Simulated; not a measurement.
# Single-point calculation, with input and output: Ir

- system: Ir (I4/mmm, 2 atoms in the cell)
- method: DFT, PBE, plane waves, PAW, no spin polarisation

The structure derives from a Materials Project entry.

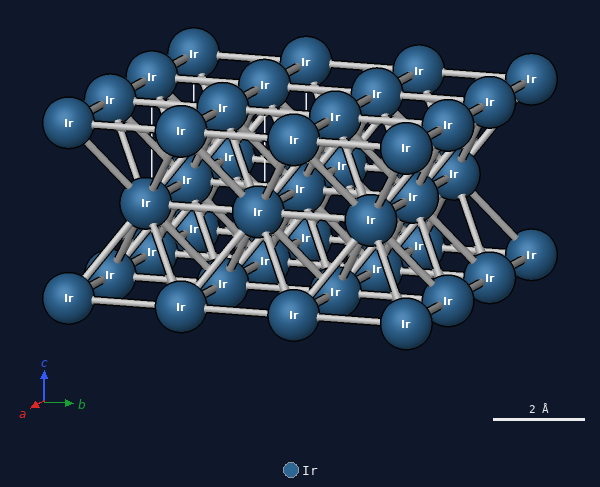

Fig. 1: The structure (ball-and-stick view of the cell of the calculation, repeated 3 × 3 × 1, seen slightly off an axis).

Input:
```yaml
crystal:
  lattice:
    - [1.8772665207, 1.8772665207, 0.0]
    - [-1.8772665207, 1.8772665207, 0.0]
    - [0.0, 0.0, 3.9646869445]
  atoms:
    - { symbol: Ir, position: [0.0, 0.0, 0.0] }
    - { symbol: Ir, position: [0.5, 0.5, 0.5] }
basis:
  ecutwfc: 420
kpoints:
  mp_grid: { grid: [18, 18, 14], shift: [0.5, 0.5, 0.5] }
hamiltonian:
  xc: pbe
scf:
  occupations: { method: gaussian, width: 0.1 }
  mixing: { preconditioner: kerker }
output:
  forces: true
  eigenvalues: true
  stress: true
```

Run as:
```bash
dft run input.yaml --threads 1 --pin off --max-ram 2560MiB --backend cpu --events-out ev --progress --plain --runs-dir out
```

Log:
```
Engine: dft, x86_64-unknown-linux-gnu
Pseudopotentials: kind: paw
Pseudopotential: Ir, paw, valence charge 17, recommended cutoff 420 eV (normal), Ir.paw
Functional definition: PBE
  parameter kappa = 0.804
  parameter beta = 0.06672455060314922
  exchange = pbe_x(kappa = kappa, mu = beta*pi^2/3)
  correlation = pbe_c(beta = beta)
Crystal: 2 atoms, lattice volume = 27.944 Å³
Basis set: ecut = 420 eV, 529 PW (Γ), exchange–correlation on 36×36×54 points (8 copies of the dense FFT grid, shifted against one another)
Bands: 21, of which v1, the nominal top of the filled ones, is band 17 counted from 1 (16 counted from 0)
Symmetry: 32 space group operations
Space group: I4/mmm (ITA 139), of the structure as read, at distance tolerance 3.0e-5 Å
k-points: 315 of 4536
Non-local potential: Ir, projectors of the file, l = 0: 3, l = 1: 2, l = 2: 2, l = 3: 1
PAW form: soft (Blöchl's): semilocal exchange-correlation on the pseudo side does not see the compensation charge
PAW one-centre angular grid: Ir, 590 points (default); XC on 64 Gauss nodes
Initial density: superposition of atomic densities (neutral atoms: chi_scale 0, normalization atom), corrected by the library's trained network
Initial wavefunctions: pseudopotential atomic-orbital guess
Functional: x = pbe(κ = 0.804, μ = 0.2195149727645171), c = pbe(β = 0.06672455060314922)
SCF iter   1: F=—  HF=-23870.503249 eV  |F-HF|=—  |Δ(HF+E_count)|=         —  Δρ=4.17e-3  dr2=7.03e-4  ethr=1.77e-3  ⟨swp⟩=4.6  Hψ=25517  notcnv=0
SCF iter   2: F=—  HF=-23870.505522 eV  |F-HF|=—  |Δ(HF+E_count)|=   2.27e-3  Δρ=2.36e-3  dr2=2.37e-4  ethr=2.07e-6  ⟨swp⟩=3.0  Hψ=14895  notcnv=0
SCF iter   3: F=—  HF=-23870.506175 eV  |F-HF|=—  |Δ(HF+E_count)|=   6.52e-4  Δρ=1.32e-4  dr2=1.30e-6  ethr=6.97e-7  ⟨swp⟩=2.0  Hψ=9329  notcnv=0
SCF iter   4: F=—  HF=-23870.506127 eV  |F-HF|=—  |Δ(HF+E_count)|=   4.79e-5  Δρ=3.43e-5  dr2=8.36e-8  ethr=3.83e-9  ⟨swp⟩=2.7  Hψ=12210  notcnv=0
iter 5 did not close the SCF: its close was put off for the readings that it lacked (scf_convergence_deferred on its scf_iter line)
SCF iter   5: F=-23870.506127 eV  HF=-23870.506127 eV  |F-HF|=1.26e-9  |Δ(HF+E_count)|=   9.68e-8  Δρ=3.63e-6  dr2=1.04e-9  ethr=2.46e-10  ⟨swp⟩=2.1  Hψ=8985  notcnv=0
SCF iter   6: F=-23870.506127 eV  HF=-23870.506127 eV  |F-HF|=0.00e0  |Δ(HF+E_count)|=   1.46e-9  Δρ=5.23e-7  dr2=3.33e-11  ethr=3.07e-12  ⟨swp⟩=2.2  Hψ=20651  notcnv=0
SCF 1 converged in 6 iterations: F = -23870.506127 eV  dr2 = 3.33e-11
  greatest PAW one-centre occupation: 1.000 electrons in one spin orbital (limit 2), on the Ir atom at site 1 (counted from 0), in its partial waves of l = 0
```

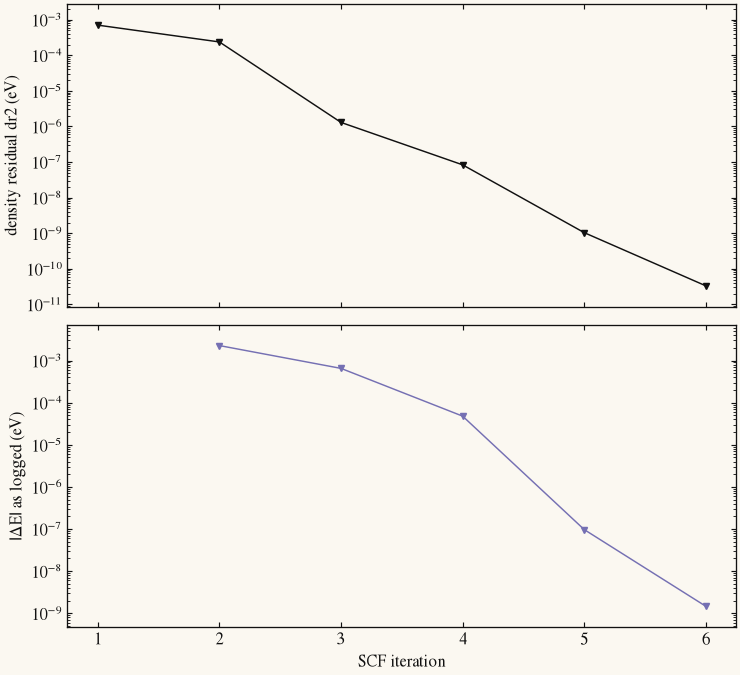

Fig. 2: Convergence of the self-consistent field: density residual dr2 and size of the energy change against the SCF iteration. The residual falls at every step.

```
SCF converged after 6 iterations
Free energy (F): -23870.506127 eV
Harris-Foulkes:  -23870.506127 eV  (|F-HF|=0.00e0)
Internal energy: -23870.496693 eV  (E = F + TS)
E sigma→0 (E₀):  -23870.501410 eV
Entropy (-TS):   -0.009434 eV (-4.717 meV/atom)
Fermi energy:    26.201929 eV
--- Per-component energies (eV) ---
  E_band       = -152.759409
  E_kinetic    = 1248.467908
  E_local      = -2099.482683  (includes V_loc(G=0)·N_el)
  E_nonlocal   = 145.373904
  E_hartree    = 809.248384
  E_xc         = -536.983778
  E_vxc        = -601.620133  (∫ρ·V_xc dr)
  E_paw        = -18447.025453  (= ΣΔE_a)
  E_vpaw       = -463.995024  (= ΣTr[D̂ρ^β])
  E_aug_tail   = 0.000114  (compensation charges beyond the density's cutoff)
  E_ewald      = -4990.095089
  E_smearing   = -0.009434  (= −TS)
  E_closure    = 0.000000  (closes the sum)
  Σ components = -23870.506127   (vs F -23870.506127, Δ=0.00e0)
--- Forces (eV/Å), atoms counted from 1 ---
  atom   1  Ir     0.00000000     0.00000000     0.00000000
  atom   2  Ir    -0.00000000     0.00000000     0.00000000
  max |Σ_I F_I| component: 3.24e-29 eV/Å
--- Stress (GPa, compression-positive) ---
       22.222258       0.000000       0.000000
        0.000000      22.222258       0.000000
        0.000000       0.000000       0.241393
  P = ⅓ Tr σ = 14.8953 GPa (148.953 kbar)
--- Band table (eV; the first three rows and the last of 315) ---
  k-point 0: bands = ["-66.6700", "-66.5896", "-23.9229", "-23.3835", "-23.3806", "-23.1808", "-23.1316", "-23.1284", "15.0437", "18.1667", "18.8199", "21.8064", "22.5126", "22.5735", "24.4873", "25.4685", "26.4902", "27.1371", "27.6808", "28.2977", "35.9392"]
  k-point 1: bands = ["-66.6680", "-66.5916", "-23.9055", "-23.3772", "-23.3742", "-23.2027", "-23.1357", "-23.1349", "15.1867", "18.2215", "18.8784", "21.7015", "22.6056", "22.6549", "24.3561", "25.5084", "26.0483", "27.0789", "27.4553", "27.9471", "36.6922"]
  k-point 2: bands = ["-66.6641", "-66.5956", "-23.8716", "-23.3649", "-23.3617", "-23.2431", "-23.1476", "-23.1460", "15.4674", "18.3171", "18.9941", "21.5086", "22.7840", "22.8138", "24.1132", "25.2857", "25.5869", "26.9193", "27.0497", "27.4659", "37.9441"]
  k-point 314: bands = ["-66.5711", "-66.5710", "-23.7453", "-23.7406", "-23.7015", "-23.6955", "-23.4499", "-23.4497", "19.6491", "19.6522", "20.9180", "20.9550", "21.5802", "21.6437", "24.3278", "24.3450", "28.0549", "28.0584", "34.0294", "34.4038", "34.9616"]
```

Results in brief:

| quantity | value |
| --- | --- |
| outcome | converged |
| space group (tolerance 0.01 Å) | I4/mmm (139) |
| electrons treated | 34 |
| free energy | −23870.5061 eV |
| Fermi energy | 26.202 eV |
| gap on the k-point mesh | none (metallic) |
| pressure | 14.90 GPa |
| largest force (length of the vector) | under 0.001 eV/Å |
| hardware | 1 thread of AMD EPYC (Zen 3), 32 GiB of memory available, shared host |
| wall time | 5.7 s |
| peak memory | 0.46 GiB |

Settings chosen away from the usual ones: scf.mixing.preconditioner set to kerker; kpoints.mp_grid.shift set to [0.5, 0.5, 0.5]. Spin–orbit coupling is left out, which matters for Ir.
